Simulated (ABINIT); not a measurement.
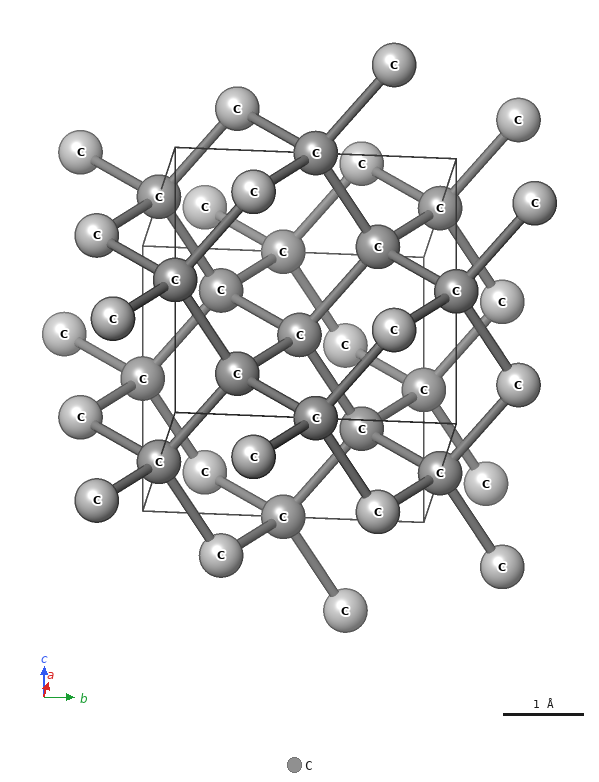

*The structure as given in the input (ball-and-stick view of the cell 4 times as large as that of the calculation, set on its symmetry axes, seen at an oblique angle; neighbours outside the cell are drawn fainter).*

Near neighbours in the crystal (not all of them lie inside the picture): C has 4 C at 1.54 Å.

## Run report: C, single-point calculation

The run: single-point calculation of C (Fd-3m, 2 atoms in the cell). Method and program: Kohn-Sham DFT of a periodic cell, r2SCAN, JTH PAW PBE v2.0, no spin polarisation (ABINIT 10.8.3).

The structure derives from an entry of the Crystallography Open Database.

**The input**
```
# Pseudopotentials
pp_dirpath "./"
pseudos "C.GGA_PBE-JTH.xml"

# Structure
acell 4.7660140852 4.7660140852 4.7660140852
rprim
     0.0000000000     0.7071067812     0.7071067812
     0.7071067812     0.0000000000     0.7071067812
     0.7071067812     0.7071067812     0.0000000000
ntypat 1
znucl 6
natom 2
typat 1 1
xred
     0.7500000000     0.7500000000     0.7500000000
     0.5000000000     0.5000000000     0.5000000000

# Plane-wave basis
ecut 653.073270 eV
pawecutdg 46.0

# k points
kptopt 1
ngkpt 10 10 10
nshiftk 1
shiftk 0.0 0.0 0.0

# Exchange and correlation
ixc -497498
usekden 1
pawxcdev 0

# Bands and occupations
nband 8
occopt 3
tsmear 0.00183747

# SCF cycle
nstep 100
tolvrs 1.0e-7

# Output
iomode 3
prtwf 0
prtden 0
prteig 0
prtebands 0
```

Launched with:
```bash
abinit run.abi > log 2>&1
```

**What the program printed**
```
.Version 10.8.3 of ABINIT
 Symmetries : space group Fd -3 m (#227); Bravais cF (face-center cubic)
================================================================================
 Values of the parameters that define the memory need of the present run
     intxc =       0    ionmov =       0      iscf =      17    lmnmax =       8
     lnmax =       4     mgfft =      24  mpssoang =       2    mqgrid =    3001
     natom =       2  nloc_mem =       2    nspden =       1   nspinor =       1
    nsppol =       1      nsym =      48    n1xccc =       1    ntypat =       1
    occopt =       3   xclevel =       2
       mpw =         444          nfft =       13824          nkpt =          47
 PAW method is used; the additional fine FFT grid is defined by:
   mgfftf=        30    nfftf =     27000
================================================================================
================================================================================

--------------------------------------------------------------------------------
------------- Echo of variables that govern the present computation ------------
--------------------------------------------------------------------------------
 -outvars: echo values of preprocessed input variables --------
            acell      4.7660140852E+00  4.7660140852E+00  4.7660140852E+00 Bohr
              amu      1.20110000E+01
             ecut      2.40000000E+01 Hartree
              ixc     -497498
         kptrlatt       10    0    0      0   10    0      0    0   10
          kptrlen      4.76601409E+01
            natom           2
            nband           8
            ngfft          24      24      24
          ngfftdg          30      30      30
             nkpt          47
            nstep         100
             nsym          48
           ntypat           1
           occopt           3
        pawecutdg      4.60000000E+01 Hartree
         pawxcdev           0
           prtden           0
        prtebands           0
           prteig           0
          prtkden           1
            prtwf           0
            rprim      0.0000000000E+00  7.0710678120E-01  7.0710678120E-01
                       7.0710678120E-01  0.0000000000E+00  7.0710678120E-01
                       7.0710678120E-01  7.0710678120E-01  0.0000000000E+00
          spgroup         227
           tolvrs      1.00000000E-07
           tsmear      1.83747000E-03 Hartree
            typat      1  1
          usekden           1
           useylm           1
           xangst      2.6750549982E+00  2.6750549982E+00  2.6750549982E+00
                       1.7833699988E+00  1.7833699988E+00  1.7833699988E+00
            xcart      5.0551213184E+00  5.0551213184E+00  5.0551213184E+00
                       3.3700808789E+00  3.3700808789E+00  3.3700808789E+00
             xred      7.5000000000E-01  7.5000000000E-01  7.5000000000E-01
                       5.0000000000E-01  5.0000000000E-01  5.0000000000E-01
            znucl        6.00000

================================================================================

 chkinp: Checking input parameters for consistency.

================================================================================
== DATASET  1 ==================================================================

--- !DatasetInfo
iteration_state: {dtset: 1, }
dimensions: {natom: 2, nkpt: 47, mband: 8, nsppol: 1, nspinor: 1, nspden: 1, mpw: 444, }
cutoff_energies: {ecut:  24.0, pawecutdg:  46.0, }
electrons: {nelect:   8.00000000E+00, charge:   0.00000000E+00, occopt:   3.00000000E+00, tsmear:   1.83747000E-03, }
meta: {optdriver: 0, ionmov: 0, optcell: 0, iscf: 17, paral_kgb: 0, }
...

 Real(R)+Recip(G) space primitive vectors, cartesian coordinates (Bohr,Bohr^-1):
 R(1)=  0.0000000  3.3700809  3.3700809  G(1)= -0.1483644  0.1483644  0.1483644
 R(2)=  3.3700809  0.0000000  3.3700809  G(2)=  0.1483644 -0.1483644  0.1483644
 R(3)=  3.3700809  3.3700809  0.0000000  G(3)=  0.1483644  0.1483644 -0.1483644
 Unit cell volume ucvol=  7.6551017E+01 bohr^3
 Angles (23,13,12)=  6.00000000E+01  6.00000000E+01  6.00000000E+01 degrees

 Coarse grid specifications (used for wave-functions):

 getcut: wavevector=  0.0000  0.0000  0.0000  ngfft=  24  24  24
         ecut(hartree)=     24.000   => boxcut(ratio)=   2.28342

 getcut : COMMENT -
  Note that boxcut > 2.2 ; recall that boxcut=Gcut(box)/Gcut(sphere) = 2
  is sufficient for exact treatment of convolution.
  Such a large boxcut is a waste : you could raise ecut
  e.g. ecut=   31.283951 Hartrees makes boxcut=2

 Fine grid specifications (used for densities):

 getcut: wavevector=  0.0000  0.0000  0.0000  ngfft=  30  30  30
         ecut(hartree)=     46.000   => boxcut(ratio)=   2.06397

--- Pseudopotential description ------------------------------------------------
- pspini: atom type   1  psp file is ./C.GGA_PBE-JTH.xml
 Pseudopotential format is: paw10
 basis_size (lnmax)=  4 (lmn_size=  8), orbitals=   0   0   1   1
 Spheres core radius: rc_sph= 1.50736703
 Shapefunction is SIN type: shapef(r)=[sin(pi*r/rshp)/(pi*r/rshp)]**2
 Radius for shape functions =  1.30052589
 Compensation charge density is not taken into account in XC energy/potential

   6.99883411E+01                                ecore*ucvol(ha*bohr**3)
--------------------------------------------------------------------------------

================================================================================

--- !BeginCycle
iteration_state: {dtset: 1, }
solver: {iscf: 17, nstep: 100, nline: 4, wfoptalg: 10, }
tolerances: {tolvrs: 1.00E-07, }
...

     iter   Etot(hartree)      deltaE(h)  residm     nres2
 ETOT  1  -11.165661415595    -1.117E+01 1.466E-01 1.065E+01
 ETOT  2  -11.137261861759     2.840E-02 9.931E-05 1.478E+00
 ETOT  3  -11.135443270534     1.819E-03 4.531E-05 1.763E-02
 ETOT  4  -11.135513398373    -7.013E-05 2.626E-06 9.115E-04
 ETOT  5  -11.135513099956     2.984E-07 1.543E-07 1.748E-05
 ETOT  6  -11.135513205823    -1.059E-07 2.330E-08 3.373E-07
 ETOT  7  -11.135513207344    -1.521E-09 7.466E-10 6.467E-09

 At SCF step    7       nres2   =  6.47E-09 < tolvrs=  1.00E-07 =>converged.

Result for kinetic energy density :

--------------------------------------------------------------------------------
 Total kinetic energy density [Ha/Bohr^3]
)     Maximum=    8.2698E-01  at reduced coord.    0.5000    0.5000    0.5000
)     Minimum=    1.6218E-02  at reduced coord.    0.0000    0.0000    0.0000
   Integrated=    6.9097E+00
--------------------------------------------------------------------------------

 Cartesian components of stress tensor (hartree/bohr^3)
  sigma(1 1)= -3.06228087E-05  sigma(3 2)=  0.00000000E+00
  sigma(2 2)= -3.06228087E-05  sigma(3 1)=  0.00000000E+00
  sigma(3 3)= -3.06228087E-05  sigma(2 1)=  0.00000000E+00

--- !ResultsGS
iteration_state: {dtset: 1, }
comment   : Summary of ground state results
lattice_vectors:
- [  0.0000000,   3.3700809,   3.3700809, ]
- [  3.3700809,   0.0000000,   3.3700809, ]
- [  3.3700809,   3.3700809,   0.0000000, ]
lattice_lengths: [   4.76601,    4.76601,    4.76601, ]
lattice_angles: [ 60.000,  60.000,  60.000, ] # degrees, (23, 13, 12)
lattice_volume:   7.6551017E+01
convergence: {deltae: -1.521E-09, res2:  6.467E-09, residm:  7.466E-10, diffor: null, }
etotal    :  -1.11355132E+01
entropy   :   0.00000000E+00
fermie    :   4.87464612E-01
cartesian_stress_tensor: # hartree/bohr^3
- [ -3.06228087E-05,   0.00000000E+00,   0.00000000E+00, ]
- [  0.00000000E+00,  -3.06228087E-05,   0.00000000E+00, ]
- [  0.00000000E+00,   0.00000000E+00,  -3.06228087E-05, ]
pressure_GPa:   9.0095E-01
xred      :
- [  7.5000E-01,   7.5000E-01,   7.5000E-01,  C]
- [  5.0000E-01,   5.0000E-01,   5.0000E-01,  C]
cartesian_forces: # hartree/bohr
- [ -2.30107778E-26,  -2.55675309E-27,   2.55675309E-27, ]
- [  2.30107778E-26,   2.55675309E-27,  -2.55675309E-27, ]
force_length_stats: {min:   2.32931292E-26, max:   2.32931292E-26, mean:   2.32931292E-26, }
...

 Integrated electronic density in atomic spheres:
 ------------------------------------------------
 Atom  Sphere_radius  Integrated_density
    1        1.50737          2.65416129
    2        1.50737          2.67504293

================================================================================

 ----iterations are completed or convergence reached----

 Mean square residual over all n,k,spin=   59.147E-13; max=  74.664E-11
 reduced coordinates (array xred) for    2 atoms
       0.750000000000      0.750000000000      0.750000000000
       0.500000000000      0.500000000000      0.500000000000
 rms dE/dt=  1.8507E-25; max dE/dt=  2.7573E-25; dE/dt below (all hartree)
    1       0.000000000000      0.000000000000     -0.000000000000
    2       0.000000000000     -0.000000000000     -0.000000000000

 cartesian coordinates (angstrom) at end:
    1      2.67505499823742     2.67505499823742     2.67505499823742
    2      1.78336999882495     1.78336999882495     1.78336999882495

 cartesian forces (hartree/bohr) at end:
    1     -0.00000000000000    -0.00000000000000     0.00000000000000
    2      0.00000000000000     0.00000000000000    -0.00000000000000
 frms,max,avg= 1.3448294E-26 2.3010778E-26   0.000E+00  0.000E+00  0.000E+00 h/b

 cartesian forces (eV/Angstrom) at end:
    1     -0.00000000000000    -0.00000000000000     0.00000000000000
    2      0.00000000000000     0.00000000000000    -0.00000000000000
 frms,max,avg= 6.9153910E-25 1.1832618E-24   0.000E+00  0.000E+00  0.000E+00 e/A
 length scales=  4.766014085200  4.766014085200  4.766014085200 bohr
              =  2.522066039020  2.522066039020  2.522066039020 angstroms
 Fermi (or HOMO) energy (hartree) =   0.48746   Average Vxc (hartree)=  -0.52540
 Eigenvalues (hartree) for nkpt=  47  k points:
 kpt#   1, nband=  8, wtk=  0.00100, kpt=  0.0000  0.0000  0.0000 (reduced coord)
  -0.45800    0.37525    0.37525    0.37525    0.59100    0.59100    0.59100    0.88201
      occupation numbers for kpt#   1
   2.00000    2.00000    2.00000    2.00000    0.00000    0.00000    0.00000    0.00000
 prteigrs : prtvol=0 or 1, do not print more k-points.

--- !EnergyTerms
iteration_state     : {dtset: 1, }
comment             : Components of total free energy in Hartree
kinetic             :  6.90974421882264E+00
hartree             :  9.69359631699851E-01
xc                  : -4.18674097588276E+00
Ewald energy        : -1.27873442511249E+01
psp_core            :  9.14270555248554E-01
local_psp           : -4.65583616936925E+00
PAW spherical_terms :  1.70108947744523E+00
internal            : -1.11354575131606E+01
'-kT*entropy'       : -2.91427541207965E-15
total_energy        : -1.11354575131606E+01
total_energy_eV     : -3.03011235416325E+02
...

--- !EnergyTermsDC
iteration_state     : {dtset: 1, }
comment             : '"Double-counting" decomposition of free energy'
band_energy         :  2.09652557643693E-01
Ewald energy        : -1.27873442511249E+01
psp_core            :  9.14270555248554E-01
xc_dc               : -4.61779274476361E-01
PAW spherical_terms :  9.89687205364626E-01
internal            : -1.11355132073444E+01
'-kT*entropy'       : -2.91427541207965E-15
total_energy_dc     : -1.11355132073444E+01
total_energy_dc_eV  : -3.03012750932271E+02
...

--- !EnergyTermsWithPAWCore
iteration_state     : {dtset: 1, }
comment             : 'Components of total free energy, including PAW core contributions'
Total energy        : -7.62557280677346E+01
Total energy DC     : -7.62557837619183E+01
Total energy (eV)   : -2.07502406991962E+03
Total energy DC (eV): -2.07502558543557E+03
...

 Cartesian components of stress tensor (hartree/bohr^3)
  sigma(1 1)= -3.06228087E-05  sigma(3 2)=  0.00000000E+00
  sigma(2 2)= -3.06228087E-05  sigma(3 1)=  0.00000000E+00
  sigma(3 3)= -3.06228087E-05  sigma(2 1)=  0.00000000E+00

-Cartesian components of stress tensor (GPa)         [Pressure=  9.0095E-01 GPa]
- sigma(1 1)= -9.00954138E-01  sigma(3 2)=  0.00000000E+00
- sigma(2 2)= -9.00954138E-01  sigma(3 1)=  0.00000000E+00
- sigma(3 3)= -9.00954138E-01  sigma(2 1)=  0.00000000E+00

== END DATASET(S) ==============================================================
================================================================================

 -outvars: echo values of variables after computation  --------
            acell      4.7660140852E+00  4.7660140852E+00  4.7660140852E+00 Bohr
           etotal     -1.1135513207E+01
            fcart     -2.3010777846E-26 -2.5567530940E-27  2.5567530940E-27
                       2.3010777846E-26  2.5567530940E-27 -2.5567530940E-27
            rprim      0.0000000000E+00  7.0710678120E-01  7.0710678120E-01
                       7.0710678120E-01  0.0000000000E+00  7.0710678120E-01
                       7.0710678120E-01  7.0710678120E-01  0.0000000000E+00
           strten     -3.0622808735E-05 -3.0622808735E-05 -3.0622808735E-05
                       0.0000000000E+00  0.0000000000E+00  0.0000000000E+00
           xangst      2.6750549982E+00  2.6750549982E+00  2.6750549982E+00
                       1.7833699988E+00  1.7833699988E+00  1.7833699988E+00
             xred      7.5000000000E-01  7.5000000000E-01  7.5000000000E-01
                       5.0000000000E-01  5.0000000000E-01  5.0000000000E-01
 Calculation completed.
```

**Key numbers**

```json
{"quantity": "outcome", "value": "converged"}
{"quantity": "space group (tolerance 0.01 Å)", "value": "Fd-3m (227)"}
{"quantity": "electrons treated", "value": "8"}
{"quantity": "free energy", "value": "−303.0128 eV"}
{"quantity": "Fermi energy", "value": "13.265 eV"}
{"quantity": "gap on the k-point mesh", "value": "4.36 eV"}
{"quantity": "pressure", "value": "0.90 GPa"}
{"quantity": "largest force (length of the vector)", "value": "under 0.001 eV/Å"}
{"quantity": "hardware", "value": "1 thread of Arm Neoverse V1, 24 GiB of memory available, shared host"}
{"quantity": "wall time", "value": "20 s"}
{"quantity": "peak memory", "value": "0.11 GiB"}
```
